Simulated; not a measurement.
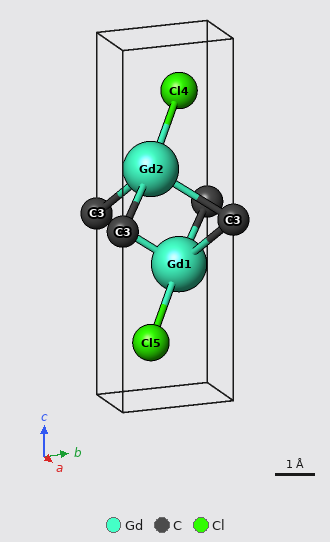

Figure 1. The structure (ball-and-stick view of the cell of the calculation, seen slightly off an axis; atoms are numbered from 1 in the order of the input). Near neighbours in the crystal (not all of them lie inside the picture): Gd has 3 C at 2.57 Å and 3 Cl at 2.81 Å; C has 6 Gd at 2.57 Å; Cl has 3 Gd at 2.81 Å.

## Gd2CCl2: single-point calculation

Gd2CCl2 (P-3m1, 5 atoms in the cell), computed with DFT, PBE, dispersion d3bj, plane waves, PAW, Ueff = 6 eV on Gd f, spin-polarised.

The structure derives from an entry of the Crystallography Open Database. Figures and captions count atoms from 1; the log counts them from 0 in places.

## Log
```
Warning: basis.ecutwfc = 300 eV is below the records' recommended 420 eV, and the density's cutoff is lower with it unless basis.ecutrho_ratio is high enough to keep the records' density cutoff: compare with a run at a higher cutoff
Warning: basis.ecutrho_ratio = 4 (ecutrho = 1200 eV) is below the records' recommended 1680 eV
Gd: projections on atomic orbitals take those of the free atom [Kr 4d10] 4f7 5s2 5p6 5d1 6s2, of charge +0.00 (hamiltonian.pseudopotentials.projection_atoms); the dataset's partial waves leave at most 2.5e-4 of an orbital's norm unspanned inside its sphere
C: projections on atomic orbitals take those of the free atom [He] 2s2 2p2, of charge +0.00 (hamiltonian.pseudopotentials.projection_atoms); the dataset's partial waves leave at most 3.7e-9 of an orbital's norm unspanned inside its sphere
Cl: projections on atomic orbitals take those of the free atom [Ne] 3s2 3p5, of charge +0.00 (hamiltonian.pseudopotentials.projection_atoms); the dataset's partial waves leave at most 2.1e-7 of an orbital's norm unspanned inside its sphere
Engine: dft, x86_64-unknown-linux-gnu
Pseudopotentials: kind: paw
Pseudopotential: Gd, paw, valence charge 18, recommended cutoff 420 eV (normal), Gd.paw
Pseudopotential: C, paw, valence charge 4, recommended cutoff 420 eV (normal), C.paw
Pseudopotential: Cl, paw, valence charge 7, recommended cutoff 420 eV (normal), Cl.paw
Functional definition: PBE
  parameter kappa = 0.804
  parameter beta = 0.06672455060314922
  exchange = pbe_x(kappa = kappa, mu = beta*pi^2/3)
  correlation = pbe_c(beta = beta)
Crystal: 5 atoms, lattice volume = 116.019 Å³
Basis set: ecut = 300 eV, 1395 PW (Γ), exchange–correlation on 48×48×108 points (8 copies of the dense FFT grid, shifted against one another)
Bands: 41, of which v1, the nominal top of the filled ones, is band 27 counted from 1 (26 counted from 0)
Symmetry: 12 space group operations
Space group: P-3m1 (ITA 164), of the structure as read, at distance tolerance 4.9e-5 Å
Magnetic group: BNS 164.85 (UNI 1315), of the structure as read, at distance tolerance 4.9e-5 Å
k-points: 8 of 32
Non-local potential: Gd, projectors of the file, l = 0: 3, l = 1: 2, l = 2: 2, l = 3: 3
Non-local potential: C, projectors of the file, l = 0: 2, l = 1: 2, l = 2: 1
Non-local potential: Cl, projectors of the file, l = 0: 2, l = 1: 2, l = 2: 2
PAW form: soft (Blöchl's): semilocal exchange-correlation on the pseudo side does not see the compensation charge
PAW one-centre angular grid: Gd, 590 points (default); XC on 64 Gauss nodes
PAW one-centre angular grid: C, 110 points (default); XC on 64 Gauss nodes
PAW one-centre angular grid: Cl, 110 points (default); XC on 64 Gauss nodes
Initial density: superposition of atomic densities (chi_scale 0.1, normalization cell, long waves kept whole (reshape's long-wave potential 2.06 eV rms))
Starting moments: Σ|m| = 14 μB on 2 of 5 sites
Initial wavefunctions: pseudopotential atomic-orbital guess
Functional: x = pbe(κ = 0.804, μ = 0.2195149727645171), c = pbe(β = 0.06672455060314922)
SCF iter   1: F=—  HF=-21131.126012 eV  |F-HF|=—  |Δ(HF+E_count)|=         —  Δρ=1.37e-1 (↑1.37e-1 ↓1.34e-1)  dr2=6.86e2  dr2_m=2.53e-1  M=14.529 μB ∫|m|=14.540 μB  β_m=0.30  ethr=3.10e-3  ⟨swp⟩=8.1  Hψ=3186  notcnv=0
Mixer restart at iter 1: flushing history
preconditioner: auto → Kerker (q_TF=auto, 2.402 Å⁻¹)  [metal: Δε(μ)=0.035 eV  Ē_g=8.873 eV  σ=0.050 eV  W_gap=0.38  n_scr=36 (ndim 8)  ℏωp=21.3 eV  f_vac=0.057  D(μ)=5.46/eV (n_scr^D=50)]
spin=Collinear: Kerker preconditioning applied to the charge; magnetization (m = ρ↑ − ρ↓) channel mixes plain (no charge-response kernel on spin).
SCF iter   2: F=—  HF=-21096.047994 eV  |F-HF|=—  |Δ(HF+E_count)|=    3.51e1  Δρ=5.51e-2 (↑5.33e-2 ↓5.51e-2)  dr2=1.46e2  dr2_m=2.24e-1  M=13.917 μB ∫|m|=14.160 μB  β_m=0.39  ethr=3.10e-3  ⟨swp⟩=4.1  Hψ=1915  notcnv=0  defer=34
SCF iter   3: F=—  HF=-21087.256995 eV  |F-HF|=—  |Δ(HF+E_count)|=    8.79e0  Δρ=2.86e-2 (↑2.59e-2 ↓2.86e-2)  dr2=2.68e1  dr2_m=2.11e-1  M=14.000 μB ∫|m|=14.252 μB  β_m=0.55  ethr=3.10e-3  ⟨swp⟩=4.4  Hψ=1513  notcnv=0  defer=38
SCF iter   4: F=—  HF=-21084.375307 eV  |F-HF|=—  |Δ(HF+E_count)|=    2.88e0  Δρ=1.40e-2 (↑1.34e-2 ↓1.40e-2)  dr2=9.60e0  dr2_m=4.26e-3  M=14.000 μB ∫|m|=14.424 μB  β_m=0.61  ethr=3.10e-3  ⟨swp⟩=3.6  Hψ=1470  notcnv=0  defer=37
SCF iter   5: F=—  HF=-21082.755686 eV  |F-HF|=—  |Δ(HF+E_count)|=    1.62e0  Δρ=1.06e-2 (↑9.33e-3 ↓1.06e-2)  dr2=3.53e0  dr2_m=1.43e-2  M=14.000 μB ∫|m|=14.472 μB  β_m=0.80  ethr=3.10e-3  ⟨swp⟩=3.4  Hψ=1360  notcnv=0  defer=43
SCF iter   6: F=—  HF=-21082.349542 eV  |F-HF|=—  |Δ(HF+E_count)|=   4.06e-1  Δρ=5.40e-3 (↑5.40e-3 ↓4.81e-3)  dr2=1.20e0  dr2_m=2.31e-3  M=14.000 μB ∫|m|=14.441 μB  β_m=0.84  ethr=3.10e-3  ⟨swp⟩=3.8  Hψ=1111  notcnv=0  defer=37
SCF iter   7: F=—  HF=-21082.186129 eV  |F-HF|=—  |Δ(HF+E_count)|=   1.63e-1  Δρ=3.22e-3 (↑3.20e-3 ↓3.22e-3)  dr2=2.53e-1  dr2_m=4.09e-4  M=14.000 μB ∫|m|=14.427 μB  β_m=0.91  ethr=2.22e-3  ⟨swp⟩=3.8  Hψ=1104  notcnv=0  defer=35
SCF iter   8: F=—  HF=-21082.165395 eV  |F-HF|=—  |Δ(HF+E_count)|=         —  Δρ=1.79e-3 (↑1.79e-3 ↓1.53e-3)  dr2=7.63e-2  dr2_m=1.50e-4  M=14.000 μB ∫|m|=14.410 μB  β_m=0.91  ethr=4.69e-4  ⟨swp⟩=3.4  Hψ=1176  notcnv=0  defer=37
Mixer restart at iter 8: flushing history
SCF iter   9: F=—  HF=-21082.158185 eV  |F-HF|=—  |Δ(HF+E_count)|=   7.21e-3  Δρ=1.05e-3 (↑1.05e-3 ↓9.32e-4)  dr2=2.88e-2  dr2_m=4.79e-5  M=14.000 μB ∫|m|=14.408 μB  β_m=0.95  ethr=1.41e-4  ⟨swp⟩=3.6  Hψ=1105  notcnv=0  defer=37
SCF iter  10: F=—  HF=-21082.155526 eV  |F-HF|=—  |Δ(HF+E_count)|=   2.66e-3  Δρ=7.51e-4 (↑7.51e-4 ↓5.73e-4)  dr2=1.61e-2  dr2_m=6.41e-5  M=14.000 μB ∫|m|=14.408 μB  β_m=0.85  ethr=5.34e-5  ⟨swp⟩=2.1  Hψ=1042  notcnv=0  defer=37
SCF iter  11: F=—  HF=-21082.152655 eV  |F-HF|=—  |Δ(HF+E_count)|=   2.87e-3  Δρ=3.12e-4 (↑3.09e-4 ↓3.12e-4)  dr2=3.41e-3  dr2_m=4.35e-6  M=14.000 μB ∫|m|=14.407 μB  β_m=0.93  ethr=2.98e-5  ⟨swp⟩=3.9  Hψ=1322  notcnv=0  defer=37
SCF iter  12: F=—  HF=-21082.152181 eV  |F-HF|=—  |Δ(HF+E_count)|=   4.75e-4  Δρ=2.79e-4 (↑2.79e-4 ↓2.29e-4)  dr2=7.70e-4  dr2_m=2.93e-6  M=14.000 μB ∫|m|=14.407 μB  β_m=0.89  ethr=6.32e-6  ⟨swp⟩=2.4  Hψ=1111  notcnv=0  defer=37
SCF iter  13: F=—  HF=-21082.152103 eV  |F-HF|=—  |Δ(HF+E_count)|=   7.75e-5  Δρ=1.08e-4 (↑1.08e-4 ↓9.54e-5)  dr2=1.18e-4  dr2_m=9.64e-7  M=14.000 μB ∫|m|=14.407 μB  β_m=0.92  ethr=1.43e-6  ⟨swp⟩=2.0  Hψ=1023  notcnv=0  defer=37
SCF iter  14: F=—  HF=-21082.152111 eV  |F-HF|=—  |Δ(HF+E_count)|=   7.81e-6  Δρ=2.98e-5 (↑2.85e-5 ↓2.98e-5)  dr2=1.32e-5  dr2_m=1.27e-8  M=14.000 μB ∫|m|=14.407 μB  β_m=0.96  ethr=2.18e-7  ⟨swp⟩=2.1  Hψ=927  notcnv=0  defer=37
SCF iter  15: F=—  HF=-21082.152115 eV  |F-HF|=—  |Δ(HF+E_count)|=   3.55e-6  Δρ=1.10e-5 (↑1.05e-5 ↓1.10e-5)  dr2=1.37e-6  dr2_m=1.18e-8  M=14.000 μB ∫|m|=14.407 μB  β_m=0.98  ethr=2.44e-8  ⟨swp⟩=2.1  Hψ=801  notcnv=0  defer=37
SCF iter  16: F=—  HF=-21082.152115 eV  |F-HF|=—  |Δ(HF+E_count)|=   3.64e-7  Δρ=3.59e-6 (↑3.53e-6 ↓3.59e-6)  dr2=1.24e-7  dr2_m=4.60e-11  M=14.000 μB ∫|m|=14.407 μB  β_m=0.99  ethr=2.54e-9  ⟨swp⟩=2.3  Hψ=998  notcnv=0  defer=37
SCF iter  17: F=-21082.152115 eV  HF=-21082.152115 eV  |F-HF|=1.01e-8  |Δ(HF+E_count)|=   8.28e-8  Δρ=1.53e-6 (↑1.41e-6 ↓1.53e-6)  dr2=1.77e-8  dr2_m=4.04e-11  M=14.000 μB ∫|m|=14.407 μB  ethr=1.85e-10  ⟨swp⟩=11.5  Hψ=3518  notcnv=0
SCF 1 converged in 17 iterations: F = -21082.152115 eV  dr2 = 1.77e-8
  greatest PAW one-centre occupation: 1.001 electrons in one spin orbital (limit 2), on the Gd atom at site 1 (counted from 0), in its partial waves of l = 0
```

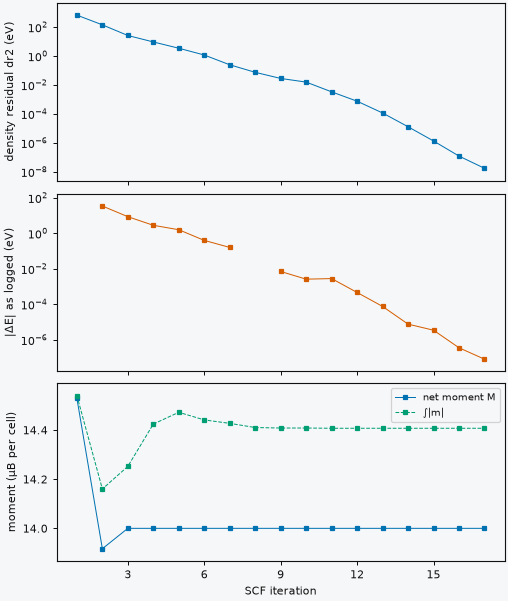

Figure 2. Convergence of the self-consistent field: density residual dr2, size of the energy change and magnetic moment against the SCF iteration. The residual falls at every step. The net moment goes from 14.5 to 14.0 μB per cell.

```
SCF converged after 17 iterations
Magnetization: 14.0000 μB (34.0000 up, 20.0000 down)
Absolute magnetization: 14.4068 μB (∫|ρ↑−ρ↓|, with the PAW one-centre terms)
Spin contamination: 0.0276 ħ² per cell (⟨S²⟩ above its minimum at these occupations)
Per-site moments (μB) at R_I (Å): [(6.950556454817789, 1.0604206251248136), (6.9505564548177885, 1.0604206251248136), (-0.1493320346249805, 1.0604206251248136), (-0.020405476614341948, 1.1607867783398549), (-0.02040547661434061, 1.1607867783398549)]
Free energy (F): -21082.152115 eV
Harris-Foulkes:  -21082.152115 eV  (|F-HF|=1.01e-8)
Internal energy: -21082.152115 eV  (E = F + TS)
E sigma→0 (E₀):  -21082.152115 eV
Fermi energy:    8.506533 eV
--- Per-component energies (eV) ---
  E_band       = -189.221018
  E_kinetic    = 1218.985350
  E_local      = -6800.340874  (includes V_loc(G=0)·N_el)
  E_nonlocal   = 662.045923
  E_hartree    = 2902.531012
  E_xc         = -732.596304
  E_vxc        = -814.140151  (∫ρ·V_xc dr)
  E_hubbard    = 0.232768  (on-site DFT+U / exact-exchange correction)
  E_vhub       = -41.707172  (the Hubbard potential's part of the band-sum identity)
  E_paw        = -14319.126410  (= ΣΔE_a)
  E_vpaw       = -219.126190  (= ΣTr[D̂ρ^β])
  E_aug_tail   = 0.001098  (compensation charges beyond the density's cutoff)
  E_ewald      = -4012.432502
  E_disp       = -1.452176  (pairwise vdW)
  E_smearing   = -0.000000  (= −TS)
  E_closure    = 0.000000  (closes the sum)
  Σ components = -21082.152115   (vs F -21082.152115, Δ=0.00e0)
--- Forces (eV/Å), atoms counted from 1 ---
  atom   1  Gd     0.00000000     0.00000000    -0.08251792
  atom   2  Gd    -0.00000000    -0.00000000     0.08251792
  atom   3  C     -0.00000000     0.00000000     0.00000000
  atom   4  Cl    -0.00000000     0.00000000    -0.17103231
  atom   5  Cl    -0.00000000    -0.00000000     0.17103231
  max |Σ_I F_I| component: 1.85e-17 eV/Å
--- Stress (GPa, compression-positive) ---
       -1.208556      -0.000000       0.000000
        0.000000      -1.208556      -0.000000
        0.000000      -0.000000      -1.921253
  P = ⅓ Tr σ = -1.4461 GPa (-14.461 kbar)
--- Band table (eV; the first three rows and the last of 16) ---
  k-point 0 ↑: bands = ["-35.9628", "-35.9188", "-13.6275", "-13.1952", "-13.1471", "-13.1471", "-13.0818", "-13.0818", "-6.9718", "-6.7902", "0.1179", "1.1355", "1.1363", "1.1363", "1.1465", "1.1728", "1.1728", "1.1876", "1.2217", "1.2217", "1.2506", "1.2506", "1.2514", "1.2536", "1.3015", "4.3014", "4.4027", "5.3970", "5.3970", "5.4788", "5.4788", "7.5030", "8.2498", "8.2498", "10.7926", "10.7926", "11.0622", "12.1102", "12.2284", "12.7497", "12.7497"]
  k-point 1 ↑: bands = ["-35.9627", "-35.9187", "-13.6266", "-13.1956", "-13.1466", "-13.1466", "-13.0813", "-13.0813", "-6.9310", "-6.8322", "0.1301", "1.1415", "1.1504", "1.1504", "1.1542", "1.1727", "1.1727", "1.2021", "1.2188", "1.2188", "1.2594", "1.2594", "1.2603", "1.2635", "1.3482", "3.7399", "5.1757", "5.3360", "5.3360", "5.5492", "5.5492", "7.1345", "8.2335", "8.2335", "10.8054", "10.8054", "11.0354", "12.1555", "12.7565", "12.7565", "12.8160"]
  k-point 2 ↑: bands = ["-35.9448", "-35.9121", "-13.5474", "-13.4260", "-13.2804", "-13.2147", "-13.1309", "-13.1075", "-6.8196", "-6.7070", "0.3434", "1.1563", "1.1598", "1.1690", "1.1735", "1.1787", "1.1923", "1.2054", "1.2063", "1.2178", "1.2226", "1.2301", "1.2342", "1.2602", "1.3966", "4.1482", "4.5284", "4.8121", "4.9472", "5.2719", "5.3694", "7.4303", "7.5273", "8.1767", "9.6117", "11.6841", "11.8777", "12.4348", "12.5707", "13.0582", "13.7006"]
  k-point 7 ↓: bands = ["-32.7905", "-32.7715", "-11.4134", "-11.3833", "-11.1785", "-11.0318", "-10.9935", "-10.8633", "-6.6266", "-6.5644", "0.7992", "4.1206", "4.2083", "4.6385", "4.8012", "4.9583", "5.0941", "7.3763", "7.7767", "8.0674", "10.8377", "11.1643", "12.2242", "12.2463", "12.3181", "12.3848", "12.4040", "12.4300", "12.4397", "12.4815", "12.5108", "12.5112", "12.5278", "12.5699", "12.7046", "12.7566", "13.6884", "13.7265", "14.2514", "15.0927", "15.1703"]
Occupation matrices written to [file]
--- Löwdin populations: 5 sites ---
  site symbol       q [e]    m [muB]
     0     Gd     17.2953     7.1048
     1     Gd     17.2953     7.1048
     2      C      4.8157    -0.1813
     3     Cl      7.2385    -0.0215
     4     Cl      7.2385    -0.0215
  spilling = 0.002159 (of n_electrons = 54.000000)
--- Occupation matrices: 2 shells (run DFT+U table (all-electron-ortho-atomic); ε = 2.20e-4) ---
  Gd0 f_4F: site group C3v (3m)
  Gd0 f_4F up     Tr n = 6.9949  λ = 0.999 0.999 0.999 0.999 0.999 0.999 1.000  [3× z(x2-y2) 0.29 (T1u 1.00) E(0.67) | 4× x(x2-3y2) 0.25 (T2u 0.75) E(0.50)]
  Gd0 f_4F dn     Tr n = 0.0339  λ = 0.000 0.003 0.003 0.004 0.007 0.009 0.009  [z3 0.55 (A2u 1.00) A1(1.00) | 2× xz2 0.37 (T2u 0.99) E(1.00) | x(x2-3y2) 1.00 (T2u 1.00) A2(1.00) | y(3x2-y2) 0.55 (T1u 1.00) A1(1.00) | 2× z(x2-y2) 0.37 (T1u 0.99) E(1.00)]
  Gd1 f_4F: site group C3v (3m)
  Gd1 f_4F up     Tr n = 6.9949  λ = 0.999 0.999 0.999 0.999 0.999 0.999 1.000  [3× z(x2-y2) 0.29 (T1u 1.00) E(0.67) | 4× x(x2-3y2) 0.25 (T2u 0.75) E(0.50)]
  Gd1 f_4F dn     Tr n = 0.0339  λ = 0.000 0.003 0.003 0.004 0.007 0.009 0.009  [z3 0.55 (A2u 1.00) A1(1.00) | 2× xz2 0.37 (T2u 0.99) E(1.00) | x(x2-3y2) 1.00 (T2u 1.00) A2(1.00) | y(3x2-y2) 0.55 (T1u 1.00) A1(1.00) | 2× z(x2-y2) 0.37 (T1u 0.99) E(1.00)]
  Tr n, λ and their labels are of the run-group-symmetrised matrices; stabiliser: 12 of 24 elements of G0×{1,Θ} (closed), max defect 4.2e-15 at τ = 4.7e-5
```

## File populations.tsv
```
# site	symbol	l	j	q_up	q_dn
# orbitals = lowdin
# n_electrons = 54.000000
# spilling = 0.002159
# projection_atom_Gd: [Kr 4d10] 4f7 5s2 5p6 5d1 6s2
# projection_atom_C: [He] 2s2 2p2
# projection_atom_Cl: [Ne] 3s2 3p5
0	Gd	0_5S	-	0.983752	0.985850
0	Gd	0_6S	-	0.212069	0.200704
0	Gd	1_5P	-	2.990554	2.986562
0	Gd	2_5D	-	1.020338	0.880527
0	Gd	3_4F	-	6.993339	0.041652
1	Gd	0_5S	-	0.983752	0.985850
1	Gd	0_6S	-	0.212069	0.200704
1	Gd	1_5P	-	2.990554	2.986562
1	Gd	2_5D	-	1.020338	0.880527
1	Gd	3_4F	-	6.993339	0.041652
2	C	0_2S	-	0.666456	0.684080
2	C	1_2P	-	1.650743	1.814444
3	Cl	0_3S	-	0.924800	0.924696
3	Cl	1_3P	-	2.683709	2.705294
4	Cl	0_3S	-	0.924800	0.924696
4	Cl	1_3P	-	2.683709	2.705294
```

This output came from the following input.

## Input
```yaml
crystal:
  lattice:
    - [3.7633, 0.0, 0.0]
    - [-1.88165, 3.2591134021, 0.0]
    - [0.0, 0.0, 9.4593]
  atoms:
    - { symbol: Gd, position: [0.3333333333, 0.6666666667, 0.35475], spin: 7.0 }
    - { symbol: Gd, position: [0.6666666667, 0.3333333333, 0.64525], spin: 7.0 }
    - { symbol: C, position: [0.0, 0.0, 0.5] }
    - { symbol: Cl, position: [0.3333333333, 0.6666666667, 0.8343] }
    - { symbol: Cl, position: [0.6666666667, 0.3333333333, 0.1657] }
basis:
  ecutwfc: 300
  ecutrho_ratio: 4
kpoints:
  mp_grid: { grid: [4, 4, 2] }
hamiltonian:
  xc: pbe
  hubbard: { sites: [{ species: Gd, l: f, u_eff: 6.0 }] }
  dispersion: d3bj
scf:
  occupations: { method: gaussian, width: 0.05 }
output:
  forces: true
  stress: true
  eigenvalues: true
  populations: true
  hubbard: { sites: [{ species: Gd, l: f }] }
magnetization:
  spin_polarized: true
```

Run as:
```bash
dft run input.yaml --threads 2 --pin off --max-ram 5120MiB --backend cpu --events-out ev --progress --plain --runs-dir out
```

## Results in brief

- outcome: converged
- space group (tolerance 0.01 Å): P-3m1 (164)
- electrons treated: 54
- free energy: −21082.1521 eV
- Fermi energy: 8.507 eV
- gap on the k-point mesh: 0.47 eV
- net moment of the cell: 14.00 μB
- integrated absolute moment: 14.41 μB
- pressure: −1.45 GPa
- largest force (length of the vector): 0.171 eV/Å
- hardware: 2 threads of Intel Xeon @ 2.50GHz (Skylake/Cascade Lake), 32 GiB of memory available, shared host
- wall time: 6.8 s (CPU time 12 s)
- peak memory: 0.49 GiB

## Notes

Settings chosen away from the usual ones: coarse mesh, to find the state of the open shells. These settings are looser than, or depart from, a standard set-up, so the numbers are not reference values for this system. The k-point mesh is coarse (a preliminary or cheap run), so energies and forces are approximate. The program warns: the cutoff is below the recommended one. DFT+U on an f shell has many self-consistent states, and spin–orbit coupling is left out here.
